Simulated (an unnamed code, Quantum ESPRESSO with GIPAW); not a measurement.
# Solid-state NMR of CsBr by GIPAW

Aim: the magnetic shielding of every site in CsBr.

Program: Quantum ESPRESSO with GIPAW 8.0dev (patched build). Level of theory: DFT, PBE, plane-wave PAW (pslibrary 1.0.0 recipes), scalar-relativistic, GIPAW; a patched development version of the program. Results are calculated unless marked as measured.

The database entry behind the starting cell differs from later determinations by our own check (0.1 to 0.3 % short, probably kX units), so it need not match the best structure at ambient conditions.

### Step 1. Set-up

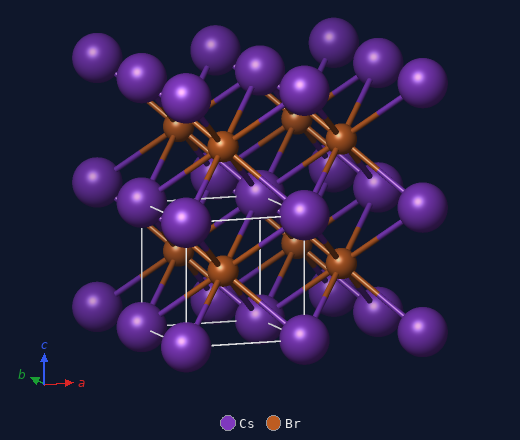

Start, viewed slightly off an axis; caesium purple, bromine orange. 2×2×2 cells are drawn. Some periodic images of atoms are drawn too.

Coordinates:

```cif
data_structure
_symmetry_space_group_name_H-M 'Pm-3m'
_symmetry_Int_Tables_number 221
_cell_length_a 4.2860
_cell_length_b 4.2860
_cell_length_c 4.2860
_cell_angle_alpha 90.000
_cell_angle_beta 90.000
_cell_angle_gamma 90.000
_cell_volume 78.73
loop_
_atom_site_label
_atom_site_type_symbol
_atom_site_symmetry_multiplicity
_atom_site_Wyckoff_symbol
_atom_site_fract_x
_atom_site_fract_y
_atom_site_fract_z
_atom_site_occupancy
Cs1 Cs 1 a 0.00000 0.00000 0.00000 1
Br1 Br 1 b 0.50000 0.50000 0.50000 1
```

The cell is an entry of the Crystallography Open Database; it need not be the form that is stable at ambient conditions.

### Step 2. Self-consistent run

GIPAW is a response on top of the ground state, so the wavefunctions come first. Their errors pass straight into the induced current, hence the tight threshold. No empty states are asked for: the response is solved without them. The mesh has a spacing of 0.30 Å⁻¹ at most. The PAW files were made with ld1.x from the pslibrary 1.0.0 recipes, with GIPAW reconstruction switched on (the recipe of Cs slightly mended, as the packaged one fails to give a sound file).

Input file scf.in:

```
&control
  calculation = 'scf'
  prefix = 'x'
  outdir = './tmp/'
  pseudo_dir = './'
/
&system
  ibrav = 0
  nat = 2
  ntyp = 2
  ecutwfc = 65
  ecutrho = 390
  nbnd = 13
/
&electrons
  conv_thr = 1.0d-10
  mixing_beta = 0.7
  electron_maxstep = 100
/
ATOMIC_SPECIES
  Cs 132.905 Cs.pbe-spnd-kjpaw_psl.1.0.0-gipaw.UPF
  Br 79.904 Br.pbe-dn-kjpaw_psl.1.0.0-gipaw.UPF
CELL_PARAMETERS angstrom
  4.28600000 0.00000000 0.00000000
  0.00000000 4.28600000 0.00000000
  0.00000000 0.00000000 4.28600000
ATOMIC_POSITIONS crystal
  Cs 0.00000000 0.00000000 0.00000000
  Br 0.50000000 0.50000000 0.50000000
K_POINTS automatic
  5 5 5 1 1 1
```

Run with:

```bash
> mpirun -np 4 pw.x -nk 4 -in scf.in > scf.out
```

The log of the run:

```text
[...]
as large as its charge; the limit is 4.5
     Functions over the limit replaced by smooth ones with the moment of the charge, as mend_augmentation asks: 1
     This moves results (see INPUT_PW). Waves and levels in the save fit builds from 8.0dev_s219 on
     using ibrav=0 with symmetry is DISCOURAGED, use correct ibrav instead

     bravais-lattice index     =            0
     lattice parameter (alat)  =       8.0994  a.u.
     unit-cell volume          =     531.3163 (a.u.)^3
     number of atoms/cell      =            2
     number of atomic types    =            2
     number of electrons       =        26.00
     number of Kohn-Sham states=           13
     kinetic-energy cutoff     =      65.0000  Ry
     charge density cutoff     =     390.0000  Ry
     scf convergence threshold =      1.0E-10
     mixing beta               =       0.7000
     number of iterations used =            8  plain     mixing
     Exchange-correlation= SLA-PW-PBX-PBC
                           (   1   4   3   4   0   0   0)
[...]
Cs                9.00   132.90500     Cs( 1.00)
     Br               17.00    79.90400     Br( 1.00)

     48 Sym. Ops., with inversion, found
[...]
number of k points=    10
[...]
Dense  grid:    68999 G-vectors     FFT dimensions: (  54,  54,  54)

     Smooth grid:    37561 G-vectors     FFT dimensions: (  45,  45,  45)

     Initial potential from superposition of free atoms

     starting charge      25.9593, renormalised to      26.0000
     Starting wfcs are   14 randomized atomic wfcs

     Self-consistent Calculation

     iteration #  1     ecut=    65.00 Ry     beta= 0.70
     Davidson diagonalization with overlap
     ethr =  1.00E-02,  avg # of iterations =  1.3

     Threshold (ethr) on eigenvalues was too large:
     Diagonalizing with lowered threshold

     Davidson diagonalization with overlap
     ethr =  2.04E-04,  avg # of iterations =  2.1

     total energy              =    -866.87521470 Ry
     estimated scf accuracy    <       0.04461890 Ry

     iteration #  2     ecut=    65.00 Ry     beta= 0.70
     Davidson diagonalization with overlap
     ethr =  1.72E-04,  avg # of iterations =  3.0

     total energy              =    -866.88803202 Ry
     estimated scf accuracy    <       0.01127755 Ry

     iteration #  3     ecut=    65.00 Ry     beta= 0.70
[...]
total energy              =    -866.89051032 Ry
     estimated scf accuracy    <       0.00019203 Ry

[...]
total energy              =    -866.89057774 Ry
[...]
iteration #  8     ecut=    65.00 Ry     beta= 0.70
     Davidson diagonalization with overlap
     ethr =  2.68E-11,  avg # of iterations =  3.3

     total energy              =    -866.89057774 Ry
     estimated scf accuracy    <          4.2E-10 Ry

     iteration #  9     ecut=    65.00 Ry     beta= 0.70
     Davidson diagonalization with overlap
     ethr =  1.61E-12,  avg # of iterations =  3.3

     End of self-consistent calculation
     [one-electron energies left out]

!    total energy              =    -866.89057774 Ry
     total all-electron energy =    -20787.118910 Ry
     estimated scf accuracy    <          1.4E-11 Ry

     The total energy is the sum of the following terms:
     one-electron contribution =    -295.24396665 Ry
     hartree contribution      =     146.70532559 Ry
     xc contribution           =     -51.77980392 Ry
     ewald contribution        =    -159.91281874 Ry
     one-center paw contrib.   =    -506.65931402 Ry

     convergence has been achieved in   9 iterations
[...]
JOB DONE.
```

The job ended after 5.5 s (4 MPI ranks of AMD EPYC 9R45, shared host; peak memory 0.56 GiB; 21 s of CPU time).

It converged in 9 cycles to an estimated accuracy of 1e-11 Ry, on 10 irreducible k-points.

### Step 3. GIPAW: job nmr

The job finds the current that a weak uniform field induces (applied as a long wave, q_gipaw) and the field that this current makes at each nucleus. On atoms with p or d valence electrons much of the paramagnetic part arises close to the nucleus, where the PAW partial waves rebuild the true states. pawproj makes the reconstruction use the PAW data sets' own projectors.

Input file nmr.in:

```
&inputgipaw
  job = 'nmr'
  prefix = 'x'
  tmp_dir = './tmp/'
  restart_mode = 'from_scratch'
  verbosity = 'low'
  q_gipaw = 0.01
  spline_ps = .true.
  conv_threshold = 1.0d-14
  use_nmr_macroscopic_shape = .false.
  pawproj(1) = .true.
  pawproj(2) = .true.
/
```

Run with:

```bash
> mpirun -np 4 gipaw.x -in nmr.in > nmr.out
```

The log of the run:

```text
[banner, memory and clock lines left out]
[a note of our patched build left out]

     Parallelizing q-star over 1 images

     IMPORTANT: XC functional enforced from input :
     Exchange-correlation= PBE
                           (   1   4   3   4   0   0   0)
     Any further DFT definition will be discarded
     Please, verify this is what you really want

     In Br.pbe-dn-kjpaw_psl.1.0.0-gipaw.UPF the largest augmentation function (projectors 1 and 2, L = 0) is 11.1 times
     as large as its charge; the limit is 4.5
     Functions over the limit replaced by smooth ones with the moment of the charge, as in the saved run: 1

[...]
projs nearly linearly dependent: l=0  n1,n2= 1, 2  s=  0.99599729
[...]
alpha_pv=    116.2918 eV

     spline_ps is .false., expect some extrapolation errors

     q-space interpolation up to    78.00 Rydberg

     GIPAW job: nmr
     NMR macroscopic correction: no
[...]
Computing the magnetic susceptibility     isolve=0    ethr=  0.1000E-13
     Starting from scratch
     k-point #    1 of    10      pool #  1    cpu time:       0.8
[...]
End of magnetic susceptibility calculation

     f-sum rule (1st term):
           -20.3520          0.0000          0.0000
             0.0000        -20.3520          0.0000
             0.0000          0.0000        -20.3520

     f-sum rule (2nd term):
             0.0954          0.0000          0.0000
             0.0000          0.0954          0.0000
             0.0000          0.0000          0.0954

     f-sum rule (should be   -20.2597):
           -20.2566          0.0000          0.0000
             0.0000        -20.2566          0.0000
             0.0000          0.0000        -20.2566

[... susceptibilities left out ...]
     Contributions to the NMR chemical shifts: -------------------------------

     Macroscopic shape contribution in ppm:                    0.00
             0.0000          0.0000          0.0000
             0.0000          0.0000          0.0000
             0.0000          0.0000          0.0000

     Core contribution in ppm:

     Atom  1  Cs  pos: (  0.000000  0.000000  0.000000)  core sigma:        5984.74
     Atom  2  Br  pos: (  0.500000  0.500000  0.500000)  core sigma:        2721.38

     Bare contribution in ppm:

     Atom  1  Cs  pos: (  0.000000  0.000000  0.000000)  bare sigma:          90.21
[...]
Atom  2  Br  pos: (  0.500000  0.500000  0.500000)  bare sigma:          95.26
[...]
Diamagnetic contribution in ppm:

     Atom  1  Cs  pos: (  0.000000  0.000000  0.000000)  dia sigma:         -22.72
[...]
Atom  2  Br  pos: (  0.500000  0.500000  0.500000)  dia sigma:         341.10
[...]
Paramagnetic contribution in ppm:

     Atom  1  Cs  pos: (  0.000000  0.000000  0.000000)  para sigma:       -3313.16
[...]
Atom  2  Br  pos: (  0.500000  0.500000  0.500000)  para sigma:        -254.98
[...]
Paramagnetic US occ-occ contribution in ppm:

     Atom  1  Cs  pos: (  0.000000  0.000000  0.000000)  para_oo sigma:          -1.25
[...]
Atom  2  Br  pos: (  0.500000  0.500000  0.500000)  para_oo sigma:           1.61
[...]
Paramagnetic US L_R Q_R contribution in ppm:

     Atom  1  Cs  pos: (  0.000000  0.000000  0.000000)  para_lq sigma:        2594.34
[...]
Atom  2  Br  pos: (  0.500000  0.500000  0.500000)  para_lq sigma:        -526.53
[...]
Total NMR chemical shifts in ppm: ---------------------------------------
     (adopting the Simpson convention for anisotropy and asymmetry)-----------

     Atom  1  Cs  pos: (  0.000000  0.000000  0.000000)  Total sigma:        5332.16
          5332.1585         -0.0000         -0.0000
            -0.0000       5332.1585          0.0000
            -0.0000          0.0000       5332.1585

     Cs      1    anisotropy:      0.00    eta:    0.0000
[...]
Atom  2  Br  pos: (  0.500000  0.500000  0.500000)  Total sigma:        2377.84
          2377.8368          0.0000         -0.0000
            -0.0000       2377.8368         -0.0000
            -0.0000         -0.0000       2377.8368

     Br      2    anisotropy:      0.00    eta:    0.0000
[...]
```

Wall time 38 s (4 MPI ranks); peak memory 0.41 GiB.

The f-sum rule is met to 0.0031 of 20.3 (0.02 %). Converged shieldings require that this miss be small, but a small miss does not prove them. This build smooths some augmentation functions of the files as it reads them, which, it says, moves results; by how much was not measured here.

From the symmetric part of each tensor, with principal values σ11 ≤ σ22 ≤ σ33: σ_iso is their mean, the span is σ33 − σ11 and the skew 3(σ_iso − σ22)/span. (gipaw.x prints an anisotropy in another convention.)

| site | atom no. | atoms in cell | σ_iso (ppm) | span (ppm) | skew |
| --- | --- | --- | --- | --- | --- |
| Cs | 1 | 1 | 5332 | 0 | - |
| Br | 2 | 1 | 2378 | 0 | - |

The macroscopic shape term is switched off. For a spherical sample the valence susceptibility of this run would add about 9 ppm to every site, a rough estimate, since the susceptibility converges slowly and lacks part of the PAW terms. Differences within the crystal don't depend on it, but shieldings of different compounds can't be compared to better than a few ppm without it.

Cs and Br sit on cubic site symmetry, where the tensor must be isotropic.

The quadrupolar nuclei (133Cs and 81Br) sit on sites where the field gradient vanishes by symmetry, so they have no quadrupolar coupling.

### Step 4. From shieldings to shifts

Covalently bonded atoms count as neighbours within 1.18 times the sum of their radii. Otherwise a cation's neighbours lie within 1.2 times its shortest bond (1.3 for large cations, each anion's radius taken off where they differ), and an anion's are the cations that count it.

| site | atom no. | atoms in cell | surroundings | bonds (Å) | σ_iso (ppm) |
| --- | --- | --- | --- | --- | --- |
| Cs | 1 | 1 | CsBr8 | 3.712 | 5332 |
| Br | 2 | 1 | bound to Cs8 | 3.712 | 2378 |

### Step 5. Other settings and structures

Each row names what was changed: another mesh tests the sampling of the zone; another functional shows how far the paramagnetic term hangs on the exchange-correlation form; another cutoff tests the basis.

Changes of σ_iso (ppm) against the run above (PBE, cutoffs 65 and 390 Ry, mesh 5×5×5, 2.9 min). Times are CPU times of pw.x and gipaw.x together, on 4 MPI ranks of AMD EPYC 9R45, shared host; on a shared host they are rough. A run is marked as doubtful where the f-sum miss passes 0.015 electrons, or that much for each three atoms in larger cells (with Tl, Pb, Hg, Bi or Sn a third of that, or a mesh spacing over 0.26 Å⁻¹), or where the susceptibility is unphysically large.

| run | CPU time | f-sum miss | Cs | Br |
| --- | --- | --- | --- | --- |
| mesh 6×6×6 | 3 min | 6.0e-4 | -3.5 | -5.9 |
| LDA | 2.9 min | 0.0041 | -92.7 | -107.6 |
| cutoffs 45 and 290 Ry (coarse on purpose) | 92 s | 0.014 | +2.2 | -60.6 |
| mesh 3×3×3 (marked) | 80 s | 0.081 | +66.5 | +81.0 |
| Wu-Cohen | 2.9 min | 0.0036 | -37.7 | -43.4 |
| cutoffs 75 and 450 Ry | 3.1 min | 0.0032 | +0.3 | -1.4 |

The largest move is -107.6 ppm, on Br, from LDA.

### Step 6. What goes wrong with a poor setting

For contrast, the same job on a spoilt input.

Edit scf.in of step 2 so:

```diff
@@ -10,4 +10,4 @@
   ntyp = 2
-  ecutwfc = 65
-  ecutrho = 390
+  ecutwfc = 35
+  ecutrho = 70
   nbnd = 13
```

Run with:

```bash
> mpirun -np 4 pw.x -nk 4 -in scf.in > scf.out
```

This SCF reached its threshold; then the response:

nmr.in is that of step 3.

Run with:

```bash
> mpirun -np 4 gipaw.x -in nmr.in > nmr.out
```

The log of the run:

```text
[banner, memory and clock lines left out]
[a note of our patched build left out]

     Parallelizing q-star over 1 images

     IMPORTANT: XC functional enforced from input :
     Exchange-correlation= PBE
                           (   1   4   3   4   0   0   0)
     Any further DFT definition will be discarded
     Please, verify this is what you really want

     In Br.pbe-dn-kjpaw_psl.1.0.0-gipaw.UPF the largest augmentation function (projectors 1 and 2, L = 0) is 11.1 times
     as large as its charge; the limit is 4.5
     Functions over the limit replaced by smooth ones with the moment of the charge, as in the saved run: 1

     Check: negative core charge=   -0.000022

     negative rho (up, down):  4.709E-03 0.000E+00
[...]
projs nearly linearly dependent: l=0  n1,n2= 1, 2  s=  0.99599729
[...]
alpha_pv=    118.5744 eV

     spline_ps is .false., expect some extrapolation errors

     q-space interpolation up to    42.00 Rydberg

     GIPAW job: nmr
     NMR macroscopic correction: no
[...]
Paramagnetic contribution in ppm:

     Atom  1  Cs  pos: (  0.000000  0.000000  0.000000)  para sigma:       -3371.93
[...]
Atom  2  Br  pos: (  0.500000  0.500000  0.500000)  para sigma:        -368.80
[...]
Paramagnetic US occ-occ contribution in ppm:

     Atom  1  Cs  pos: (  0.000000  0.000000  0.000000)  para_oo sigma:          -1.52
[...]
Atom  2  Br  pos: (  0.500000  0.500000  0.500000)  para_oo sigma:        -445.00
[...]
Paramagnetic US L_R Q_R contribution in ppm:

     Atom  1  Cs  pos: (  0.000000  0.000000  0.000000)  para_lq sigma:        2592.72
[...]
Atom  2  Br  pos: (  0.500000  0.500000  0.500000)  para_lq sigma:        -424.99
[...]
Total NMR chemical shifts in ppm: ---------------------------------------
     (adopting the Simpson convention for anisotropy and asymmetry)-----------

     Atom  1  Cs  pos: (  0.000000  0.000000  0.000000)  Total sigma:        5270.83
[...]
Cs      1    anisotropy:      0.00    eta:    0.0000
[...]
Atom  2  Br  pos: (  0.500000  0.500000  0.500000)  Total sigma:        1895.55
[...]
Br      2    anisotropy:      0.00    eta:    0.0000
[...]
```

Elapsed: 11 s, on 4 MPI ranks; peak memory 0.22 GiB; 42 s of CPU time.

The run ends without an error, but the fault (a lowered wave cutoff with a density cutoff of only 2 times it) moves σ_iso of Br by -482.3 ppm (both without the shape term); the f-sum rule is missed by 0.11 electrons. Its numbers are not to be used. The smooth density needs four times the wave cutoff, and augmentation charges more.

### Step 7. Summary of results

* 133Cs shielding without shape term: 5332 ppm
* 81Br shielding without shape term: 2378 ppm

**Reading.** 133Cs has one site (CsBr8), with isotropic shielding 5332 ppm (shape term left out). A shift needs a reference, δ = σ_ref − σ, fixed on measured compounds; for 133Cs of this kind at this level too few were at hand, or they scattered too widely about a line, so none is given. Going to mesh 6×6×6 changes no isotropic shielding by more than 5.9 ppm, a first measure of the error left in that respect. Going to cutoffs 75 and 450 Ry changes no isotropic shielding by more than 1.4 ppm, a first measure of the error left in that respect. The cheaper run with cutoffs 45 and 290 Ry takes about 55 % of the time and is off by 2.2 ppm on Cs, and by 60.6 ppm at most. The largest change with the functional is 107.6 ppm in absolute shielding; part of that drops out once each functional has its own reference line. Spin-orbit coupling is missing, which matters for Cs. The scalar-relativistic files are used with non-relativistic response operators, which weighs most on the heavy atoms' own shieldings. This build of gipaw.x prints that it is not audited and that its numbers are no references by themselves. It also reports spline_ps as false although the input sets it; why was not traced.

[Banner, clock, file and message-heading lines were taken out of the pw.x and gipaw.x logs.]

[Logs are printed without paths, hosts, clocks, repeated set-up lines and the standing remarks that a program may print on its own settings, such as how far it seeks lower states.]

[Hosts, paths, dates, database ids (printed as entryN), source tags and the programs' standing remarks are cut or masked in the printed files.]

[Where no reference line passes its bar on scatter, no shift is given, so a measured shift of this compound may stand uncompared.]
